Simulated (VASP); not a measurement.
# A vacancy on the Hf site in HfB2, part 3 of 4

Wanted: what a vacancy on the Hf site costs in HfB2 and how the lattice relaxes round it. The start is a cell from a database of measured crystal structures.

VASP 6.6.1, plane waves and PAW; the level of theory is named at each step.

So far. Step 2 (The host at zero pressure): The run ended after 5 ionic steps, 0.032 eV below its first step, once forces and stress met EDIFFG = -0.02. Step 3 (The supercell without the defect): The host is treated as a metal, as its relaxation found a gap under 0.3 eV or none, and only the neutral defect is run.

### 4. Reference Hf

This step: LDA; plane waves and PAW (Hf) (VASP 6.6.1).

System of this step: Hf. It takes space group P6_3/mmc (No. 194, hexagonal). The conventional cell has a = 3.200 Å, b = 3.200 Å, c = 5.062 Å, α = 90.00°, β = 90.00°, γ = 120.00°. Nearest to Hf lie 12 Hf at 3.13 to 3.20 Å.

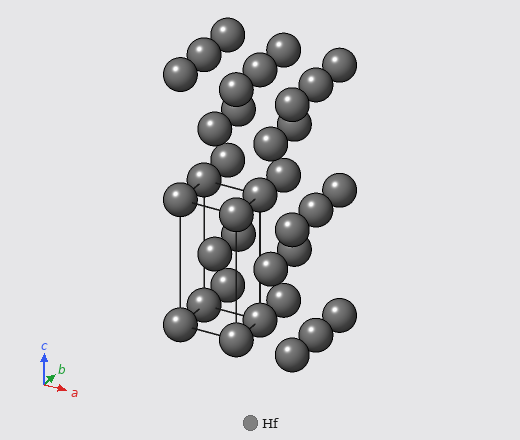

The cell of this step (hafnium grey). 2×2×2 cells are drawn. Some periodic images of atoms are drawn too.

The reference for Hf is its crystal, relaxed at the cutoff of the large cell.

The input, INCAR:

```
SYSTEM = Hf
PREC = Normal
ENCUT = 320
EDIFF = 1E-05
NELM = 120
ISMEAR = 1
SIGMA = 0.1
LREAL = Auto
ALGO = Fast
GGA = CA
NBANDS = 10
LASPH = .TRUE.
LORBIT = 11
LWAVE = .FALSE.
LCHARG = .FALSE.
KPAR = 4
IBRION = 2
NSW = 25
ISIF = 3
EDIFFG = -0.02
POTIM = 0.4
```

The input, POSCAR:

```
Hf
1.0
    3.2000000000      0.0000000000      0.0000000000
   -1.6000000000      2.7712812921      0.0000000000
    0.0000000000      0.0000000000      5.0624000000
Hf
2
Direct
    0.0000000000      0.0000000000      0.0000000000
    0.3333333333      0.6666666667      0.5000000000
```

The input, KPOINTS:

```
Automatic mesh
0
Gamma
10 10 5
0 0 0
```

PAW data sets: Hf (LDA family, release 64).

Started as:

```
mpirun -np 4 vasp_std
```

Output:

```text
[banner, memory and clock lines left out]
running    4 mpi-ranks, on    1 nodes
 distrk:  each k-point on    1 cores,    4 groups
 distr:  one band on    1 cores,    1 groups

 POSCAR found type information on POSCAR Hf
 POSCAR found :  1 types and       2 ions
|                                                                             |
|               ----> ADVICE to this user running VASP <----                  |
|                                                                             |
|     You have a (more or less) 'small supercell' and for smaller cells       |
|     it is recommended to use the reciprocal-space projection scheme!        |
|     The real-space optimization is not efficient for small cells and it     |
|     is also less accurate ...                                               |
|     Therefore, set LREAL=.FALSE. in the INCAR file.                         |
|                                                                             |

 LDA part: xc-table for (Slater(with rela. corr.)+CA(PZ))
 , standard interpolation
 POSCAR, INCAR and KPOINTS ok, starting setup
 FFT: planning ... GRIDC
 FFT: planning ... GRID_SOFT
 FFT: planning ... GRID
 WAVECAR not read
 entering main loop
       N       E                     dE             d eps       ncg     rms          rms(c)
DAV:   1    -0.828718849576E+01   -0.82872E+01   -0.22325E+03   840   0.417E+02
DAV:   2    -0.217754480266E+02   -0.13488E+02   -0.13095E+02  1308   0.633E+01
DAV:   3    -0.222051097326E+02   -0.42966E+00   -0.42625E+00  1186   0.102E+01
DAV:   4    -0.222096063179E+02   -0.44966E-02   -0.44928E-02  1356   0.105E+00
DAV:   5    -0.222096216736E+02   -0.15356E-04   -0.15353E-04  1136   0.450E-02    0.130E+01
RMM:   6    -0.216648967439E+02    0.54472E+00   -0.22465E-01   840   0.261E+00    0.663E+00
RMM:   7    -0.213888464921E+02    0.27605E+00   -0.50838E-01   844   0.368E+00    0.780E-01
RMM:   8    -0.213913439706E+02   -0.24975E-02   -0.44729E-02   845   0.107E+00    0.365E-01
RMM:   9    -0.213920072756E+02   -0.66330E-03   -0.18250E-02   855   0.652E-01    0.160E-01
RMM:  10    -0.213922946558E+02   -0.28738E-03   -0.27768E-03   841   0.254E-01    0.128E-01
RMM:  11    -0.213923399726E+02   -0.45317E-04   -0.13116E-03   884   0.142E-01    0.205E-02
RMM:  12    -0.213923572898E+02   -0.17317E-04   -0.16754E-04   820   0.480E-02    0.875E-03
RMM:  13    -0.213923615152E+02   -0.42254E-05   -0.39455E-05   701   0.217E-02
   1 F= -.21392362E+02 E0= -.21392505E+02  d E =-.213924E+02
 curvature:   0.00 expect dE= 0.000E+00 dE for cont linesearch  0.000E+00
 trial: gam= 0.00000 g(F)=  0.115E-46 g(S)=  0.368E+00 ort = 0.000E+00 (trialstep = 0.100E+01)
 search vector abs. value=  0.368E+00
 bond charge predicted
       N       E                     dE             d eps       ncg     rms          rms(c)
DAV:   1    -0.214590543035E+02   -0.66697E-01   -0.61055E+00   840   0.183E+01    0.466E+00
RMM:   2    -0.214317945987E+02    0.27260E-01   -0.23649E-02   840   0.115E+00    0.253E+00
RMM:   3    -0.214170770350E+02    0.14718E-01   -0.15136E-02   840   0.665E-01    0.520E-02
RMM:   4    -0.214172043925E+02   -0.12736E-03   -0.12529E-03   848   0.203E-01    0.264E-02
RMM:   5    -0.214172399938E+02   -0.35601E-04   -0.25520E-04   844   0.734E-02    0.189E-02
RMM:   6    -0.214172502810E+02   -0.10287E-04   -0.52366E-05   775   0.329E-02    0.136E-02
RMM:   7    -0.214172516292E+02   -0.13482E-05   -0.13246E-05   637   0.160E-02
   2 F= -.21417252E+02 E0= -.21417366E+02  d E =-.248901E-01
[...]
3 F= -.21497721E+02 E0= -.21498123E+02  d E =-.105360E+00
 curvature:  -0.26 expect dE=-0.261E-04 dE for cont linesearch -0.235E-04
 ZBRENT: interpolating
 opt :   0.5555  next Energy=   -21.497743 (dE=-0.105E+00)
 bond charge predicted
       N       E                     dE             d eps       ncg     rms          rms(c)
DAV:   1    -0.214977402162E+02   -0.24945E-04   -0.65779E-04  1004   0.188E-01    0.398E-02
RMM:   2    -0.214977388435E+02    0.13727E-05   -0.28752E-06   502   0.129E-02
   4 F= -.21497739E+02 E0= -.21498138E+02  d E =-.105377E+00
 curvature:  -0.24 expect dE=-0.524E-05 dE for cont linesearch -0.321E-05
 trial: gam= 0.00000 g(F)=  0.593E-47 g(S)=  0.221E-04 ort =-0.223E-02 (trialstep = 0.911E+00)
 search vector abs. value=  0.221E-04
 reached required accuracy - stopping structural energy minimisation
```

Run time: 3 s. Hardware: 4 MPI ranks of Intel Xeon 6975P-C (Granite Rapids), shared host; peak memory 0.44 GiB.

Parts of OUTCAR (step 4):

```text
  LATTYP: Found a hexagonal cell.
 ALAT       =     3.2000000000
 C/A-ratio  =     1.5820000000

 Subroutine GETGRP returns: Found 24 space group operations
 (whereof 12 operations were pure point group operations)

The static configuration has the point symmetry D_3h.
 The point group associated with its full space group is D_6h.

 Found     42 irreducible k-points:

   k-points           NKPTS =     42   k-points in BZ     NKDIM =     42   number of bands    NBANDS=     10

   dimension x,y,z NGX =    14 NGY =   14 NGZ =   24
   dimension x,y,z NGXF=    28 NGYF=   28 NGZF=   48

   ENCUT  =  320.0 eV  23.52 Ry    4.85 a.u.   4.67  4.67  7.38*2*pi/ulx,y,z

   NELECT =       8.0000    total number of electrons

 E-fermi :   5.7801

 k-point     1 :       0.0000    0.0000    0.0000
  band No.  band energies     occupation
      1      -1.7855      2.00000
      2       1.8407      2.00000
      3       6.8950     -0.00000
      4       6.9210     -0.00000
      5       6.9210     -0.00000
      6       7.2540     -0.00000
      7       7.8314      0.00000
    ...

 k-point     2 :       0.1000    0.0000    0.0000
  band No.  band energies     occupation
      1      -1.4613      2.00000
      2       2.1594      2.00000
      3       6.2351     -0.00000
      4       6.3772     -0.00000
      5       7.2345     -0.00000
      6       7.4725     -0.00000
      7       7.7978      0.00000
    ...

  Total        0.0239009      0.0239009     -0.0007085      0.0000000      0.0000000      0.0000000
  in kB        0.9260437      0.9260437     -0.0274498      0.0000000      0.0000000      0.0000000
  external PRESSURE =       0.6082126 kB  Pullay stress =       0.0000000 kB

  energy-cutoff  :      320.00
  volume of cell :       41.35
      direct lattice vectors                 reciprocal lattice vectors
     3.115647254  0.000000000  0.000000000     0.320960596  0.185306687  0.000000000
    -1.557823627  2.698229671  0.000000000     0.000000000  0.370613373  0.000000000
     0.000000000 -0.000000000  4.918886178     0.000000000  0.000000000  0.203298056

 POSITION                                       TOTAL-FORCE (eV/Angst)
 -----------------------------------------------------------------------------------
      3.11565      0.00000      0.00000        -0.000000      0.000000      0.000000
     -0.00000      1.79882      2.45944         0.000000     -0.000000      0.000000
 -----------------------------------------------------------------------------------
    total drift:                               -0.000000      0.000000      0.000000

  FREE ENERGIE OF THE ION-ELECTRON SYSTEM (eV)
  ---------------------------------------------------
  free  energy   TOTEN  =       -21.4977388435 eV

  energy  without entropy=      -21.4989354946  energy(sigma->0) =      -21.49813773

 total charge
# of ion       s       p       d       tot
------------------------------------------
    1        0.632   0.495   2.170   3.297
    2        0.632   0.495   2.170   3.297
--------------------------------------------------
tot          1.264   0.990   4.340   6.595

[... 1 part as in an earlier step ...]

[... 7 further parts left out ...]
```

CONTCAR:

```
Hf
   1.00000000000000
     3.1156472540892257    0.0000000000000000    0.0000000000000000
    -1.5578236270446129    2.6982296712631020    0.0000000000000000
     0.0000000000000000   -0.0000000000000000    4.9188861784333424
  Hf
     2
Direct
     1.0000000000000000    0.0000000000000000    0.0000000000000000
     0.3333333332999970    0.6666666667000030    0.5000000000000000
```

The steps of the relaxation:

```
step  energy less that of the first step (eV)  largest force (eV/Å)  pressure (GPa)  volume (Å³)
   1                                   0.0000                0.0000           -9.00        44.89
   2                                  -0.0249                0.0000            9.85        38.65
   3                                  -0.1054                0.0000           -0.15        41.42
   4                                  -0.1054                0.0000            0.06        41.35
```

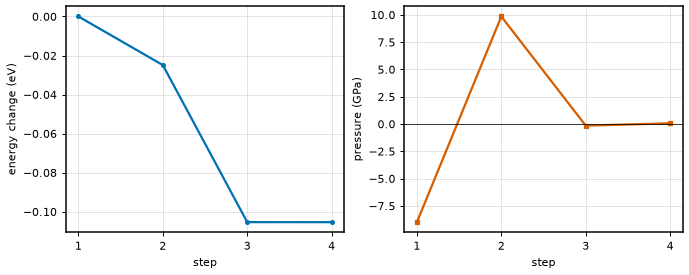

Energy and pressure along the relaxation.

```
conventional cell, symmetrised  before  after  change
                         a (Å)   3.200  3.116  -2.6 %
                         b (Å)   3.200  3.116  -2.6 %
                         c (Å)   5.062  4.919  -2.8 %
              volume (Å³/atom)   22.45  20.68  -7.9 %
```

The relaxed structure:

```xyz
2
Lattice="3.1156 0.0000 0.0000 -1.5578 2.6982 0.0000 0.0000 0.0000 4.9189" Properties=species:S:1:pos:R:3 pbc="T T T"
Hf    0.0000    0.0000    0.0000
Hf    0.0000    1.7988    2.4594
```

Numbers from this step:

```
electronic cycles       : 27
electrons               : 8
free energy (TOTEN)     : -21.50 eV
energy at zero smearing : -21.50 eV
Fermi energy            : 5.780 eV
```

The run ended after 4 ionic steps, 0.105 eV below its first step, once forces and stress met EDIFFG = -0.02.

Energy at zero smearing: -21.49814 eV.

### 5. Reference B

This step: LDA; plane waves and PAW (B) (VASP 6.6.1).

System of this step: B. It takes space group R-3m (No. 166, trigonal). The conventional cell has a = 4.898 Å, b = 4.898 Å, c = 12.524 Å, α = 90.00°, β = 90.00°, γ = 120.00°. B has 6 B at 1.67 to 1.80 Å nearest. Nearest to B lie 5 B at 1.77 to 1.80 Å.

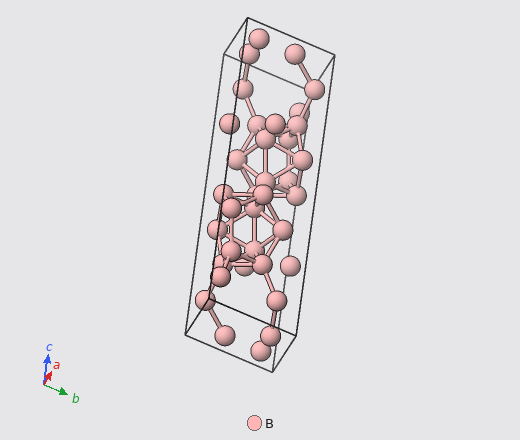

The cell of this step (boron pink). Bonds to atoms that aren't drawn are left out.

B is not exchanged here; its energy serves the host's formation enthalpy.

The input, INCAR:

```
SYSTEM = B
PREC = Normal
ENCUT = 320
EDIFF = 1E-05
NELM = 120
ISMEAR = 0
SIGMA = 0.1
LREAL = Auto
ALGO = Fast
GGA = CA
NBANDS = 30
LORBIT = 11
LWAVE = .FALSE.
LCHARG = .FALSE.
KPAR = 4
LASPH = .TRUE.
IBRION = 2
NSW = 25
ISIF = 3
EDIFFG = -0.02
POTIM = 0.4
```

The input, POSCAR:

```
B
1.0
    2.4491963929      1.4140441968      4.1747204365
   -2.4491963929      1.4140441968      4.1747204365
    0.0000000000     -2.8280883935      4.1747204365
B
12
Direct
    0.0099700400      0.6542851200      0.0099700400
    0.0099700400      0.0099700400      0.6542851200
    0.6542851200      0.0099700400      0.0099700400
    0.3457148800      0.9900299600      0.9900299600
    0.9900299600      0.3457148800      0.9900299600
    0.9900299600      0.9900299600      0.3457148800
    0.2205655700      0.6316348300      0.2205655700
    0.2205655700      0.2205655700      0.6316348300
    0.6316348300      0.2205655700      0.2205655700
    0.3683651700      0.7794344300      0.7794344300
    0.7794344300      0.3683651700      0.7794344300
    0.7794344300      0.7794344300      0.3683651700
```

The input, KPOINTS:

```
Automatic mesh
0
Gamma
7 7 7
0 0 0
```

Potentials, in the order of the species: B (LDA family, release 64).

Started as:

```
mpirun -np 4 vasp_std
```

Output:

```text
[banner, memory and clock lines left out]
running    4 mpi-ranks, on    1 nodes
 distrk:  each k-point on    1 cores,    4 groups
 distr:  one band on    1 cores,    1 groups

 POSCAR found type information on POSCAR B
 POSCAR found :  1 types and      12 ions
 LDA part: xc-table for (Slater(with rela. corr.)+CA(PZ))
 , standard interpolation
 POSCAR, INCAR and KPOINTS ok, starting setup
 FFT: planning ... GRIDC
 FFT: planning ... GRID_SOFT
 FFT: planning ... GRID
 WAVECAR not read
 entering main loop
       N       E                     dE             d eps       ncg     rms          rms(c)
DAV:   1     0.221291233767E+02    0.22129E+02   -0.12317E+04  2640   0.746E+02
DAV:   2    -0.909526949047E+02   -0.11308E+03   -0.10808E+03  3348   0.164E+02
DAV:   3    -0.947077130883E+02   -0.37550E+01   -0.37310E+01  3488   0.283E+01
DAV:   4    -0.947329130871E+02   -0.25200E-01   -0.25181E-01  3450   0.242E+00
DAV:   5    -0.947331953117E+02   -0.28222E-03   -0.28219E-03  3442   0.248E-01    0.106E+01
RMM:   6    -0.904485314692E+02    0.42847E+01   -0.44174E+00  2640   0.734E+00    0.560E+00
RMM:   7    -0.895154779333E+02    0.93305E+00   -0.30679E+00  2640   0.630E+00    0.168E+00
RMM:   8    -0.894644360016E+02    0.51042E-01   -0.26532E-01  2640   0.229E+00    0.425E-01
RMM:   9    -0.894566996561E+02    0.77363E-02   -0.81634E-02  2640   0.102E+00    0.194E-01
RMM:  10    -0.894553264143E+02    0.13732E-02   -0.87412E-03  2640   0.413E-01    0.435E-02
RMM:  11    -0.894553750167E+02   -0.48602E-04   -0.11672E-03  2641   0.136E-01    0.212E-02
RMM:  12    -0.894553868956E+02   -0.11879E-04   -0.14652E-04  2591   0.503E-02    0.779E-03
RMM:  13    -0.894553881614E+02   -0.12659E-05   -0.35803E-05  2151   0.212E-02
   1 F= -.89455388E+02 E0= -.89455388E+02  d E =-.894554E+02
 curvature:   0.00 expect dE= 0.000E+00 dE for cont linesearch  0.000E+00
 trial: gam= 0.00000 g(F)=  0.835E-02 g(S)=  0.237E+00 ort = 0.000E+00 (trialstep = 0.100E+01)
 search vector abs. value=  0.245E+00
 bond charge predicted
       N       E                     dE             d eps       ncg     rms          rms(c)
DAV:   1    -0.895465570859E+02   -0.91170E-01   -0.19557E+00  3144   0.940E+00    0.806E-01
RMM:   2    -0.895334188015E+02    0.13138E-01   -0.22118E-02  2640   0.749E-01    0.463E-01
RMM:   3    -0.895267261313E+02    0.66927E-02   -0.10424E-02  2640   0.455E-01    0.376E-02
RMM:   4    -0.895267523077E+02   -0.26176E-04   -0.62481E-04  2640   0.121E-01    0.188E-02
RMM:   5    -0.895267508943E+02    0.14134E-05   -0.72578E-05  2586   0.374E-02
   2 F= -.89526751E+02 E0= -.89526751E+02  d E =-.713627E-01
[...]
3 F= -.89543044E+02 E0= -.89543044E+02  d E =-.876557E-01
[...]
4 F= -.89552579E+02 E0= -.89552579E+02  d E =-.953502E-02
[...]
5 F= -.89552987E+02 E0= -.89552987E+02  d E =-.994327E-02
[...]
6 F= -.89554156E+02 E0= -.89554156E+02  d E =-.116837E-02
[...]
7 F= -.89554338E+02 E0= -.89554338E+02  d E =-.135077E-02
 curvature:  -0.39 expect dE=-0.156E-03 dE for cont linesearch -0.157E-06
 trial: gam= 0.10752 g(F)=  0.282E-03 g(S)=  0.112E-03 ort =-0.437E-04 (trialstep = 0.861E+00)
 search vector abs. value=  0.441E-03
 bond charge predicted
       N       E                     dE             d eps       ncg     rms          rms(c)
DAV:   1    -0.895545810498E+02   -0.23378E-03   -0.77327E-03  3042   0.462E-01    0.297E-02
RMM:   2    -0.895545229723E+02    0.58077E-04   -0.21217E-04  2640   0.753E-02    0.105E-02
RMM:   3    -0.895545200610E+02    0.29114E-05   -0.57819E-05  2543   0.292E-02
   8 F= -.89554520E+02 E0= -.89554520E+02  d E =-.182155E-03
 trial-energy change:   -0.000182  1 .order   -0.000179   -0.000336   -0.000022
 step:   0.9213(harm=  0.9213)  dis= 0.00105  next Energy=   -89.554517 (dE=-0.180E-03)
 reached required accuracy - stopping structural energy minimisation
```

The job ended after 19 s (4 MPI ranks; peak memory 0.59 GiB).

OUTCAR, selected parts (step 5):

```text
   k-points           NKPTS =     44   k-points in BZ     NKDIM =     44   number of bands    NBANDS=     30

   ENCUT  =  320.0 eV  23.52 Ry    4.85 a.u.   7.35  7.35  7.35*2*pi/ulx,y,z

   NELECT =      36.0000    total number of electrons

 E-fermi :   6.8589

 k-point     1 :       0.0000    0.0000    0.0000
  band No.  band energies     occupation
    ...
     14       1.7726      2.00000
     15       4.9158      2.00000
     16       5.6081      2.00000
     17       5.6081      2.00000
     18       6.0513      2.00000
     19       7.7527      0.00000
     20      11.0873      0.00000
     21      11.0873      0.00000
     22      11.1960      0.00000
     23      11.1960      0.00000
    ...

  Total       -0.0137264     -0.0137264      0.0262436      0.0000000      0.0000000      0.0000000
  in kB       -0.2637951     -0.2637951      0.5043516      0.0000000      0.0000000      0.0000000
  external PRESSURE =      -0.0077462 kB  Pullay stress =       0.0000000 kB

 POSITION                                       TOTAL-FORCE (eV/Angst)
 -----------------------------------------------------------------------------------
     -1.55476      0.89764      2.78431         0.000888     -0.000513     -0.002153
      0.00000     -1.79528      2.78431         0.000000      0.001026     -0.002153
      1.55476      0.89764      2.78431        -0.000888     -0.000513     -0.002153
     -1.55476     -0.89764      9.58594         0.000888      0.000513      0.002153
      1.55476     -0.89764      9.58594        -0.000888      0.000513      0.002153
      0.00000      1.79528      9.58594         0.000000     -0.001026      0.002153
     -0.98529      0.56886      4.42506        -0.001839      0.001062     -0.003206
      0.00000     -1.13772      4.42506         0.000000     -0.002124     -0.003206
      0.98529      0.56886      4.42506         0.001839      0.001062     -0.003206
     -0.98529     -0.56886      7.94518        -0.001839     -0.001062      0.003206
      0.98529     -0.56886      7.94518         0.001839     -0.001062      0.003206
      0.00000      1.13772      7.94518         0.000000      0.002124      0.003206
 -----------------------------------------------------------------------------------
    total drift:                               -0.000000      0.000000     -0.000000

  FREE ENERGIE OF THE ION-ELECTRON SYSTEM (eV)
  ---------------------------------------------------
  free  energy   TOTEN  =       -89.5545200610 eV

  energy  without entropy=      -89.5545200610  energy(sigma->0) =      -89.55452006

[... 2 parts as in an earlier step ...]

[... 14 further parts left out ...]
```

The gap is read on the k-mesh alone, so it is an upper bound where the band edges lie off the mesh. The run keeps the 12 symmetry operations of its start, so it cannot find a distortion of lower symmetry.

Relaxation path:

```
step  energy less that of the first step (eV)  largest force (eV/Å)  pressure (GPa)  volume (Å³)
   1                                   0.0000                0.1787           -9.15        86.75
   2                                  -0.0714                0.4216            3.65        82.67
   3                                  -0.0877                0.2732           -0.40        83.86
   4                                  -0.0972                0.1523            0.23        83.31
   5                                  -0.0976                0.1001            0.11        83.40
   6                                  -0.0988                0.0590           -0.05        83.36
   7                                  -0.0990                0.0319            0.00        83.37
   8                                  -0.0991                0.0038            0.00        83.37
```

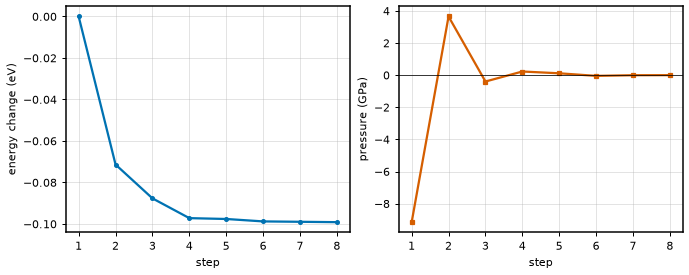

Energy and pressure along the relaxation.

```csv
"conventional cell, symmetrised",before,after,change
a (Å),4.898,4.832,-1.4 %
b (Å),4.898,4.832,-1.4 %
c (Å),12.524,12.370,-1.2 %
volume (Å³/atom),7.23,6.95,-3.9 %
```

Final coordinates:

```xyz
12
Lattice="2.4159 1.3948 4.1234 -2.4159 1.3948 4.1234 0.0000 -2.7896 4.1234" Properties=species:S:1:pos:R:3 pbc="T T T"
B    -1.5548    0.8976    2.7843
B     0.0000   -1.7953    2.7843
B     1.5548    0.8976    2.7843
B    -1.5548   -0.8976    9.5859
B     1.5548   -0.8976    9.5859
B     0.0000    1.7953    9.5859
B    -0.9853    0.5689    4.4251
B     0.0000   -1.1377    4.4251
B     0.9853    0.5689    4.4251
B    -0.9853   -0.5689    7.9452
B     0.9853   -0.5689    7.9452
B     0.0000    1.1377    7.9452
```

This step gave:

```yaml
electronic_cycles: 41
electrons: 36
free_energy_toten: -89.5545 eV
fermi_energy: 6.859 eV
metallic: no
gap_on_the_k_mesh: 1.352 eV
least_direct_gap_on_the_k_mesh: 1.684 eV
```

The run ended after 8 ionic steps, 0.099 eV below its first step, once forces and stress met EDIFFG = -0.02.

Energy at zero smearing: -89.55452 eV.

[end of part 3 of 4]

[Lines on the potential files, build, host, timing and source positions are cut from VASP's logs without a mark.]

[Logs are printed without paths, hosts, clocks, repeated set-up lines and the standing remarks that a program may print on its own settings, such as how far it seeks lower states.]

[Hosts, paths, dates, database ids (printed as entryN), source tags and the programs' standing remarks are cut or masked in the printed files.]

[Runs that stopped without an error message from VASP are left out.]

[In band tables of VASP the shares of atoms and orbitals are scaled to a sum of 1 inside the atoms' spheres.]
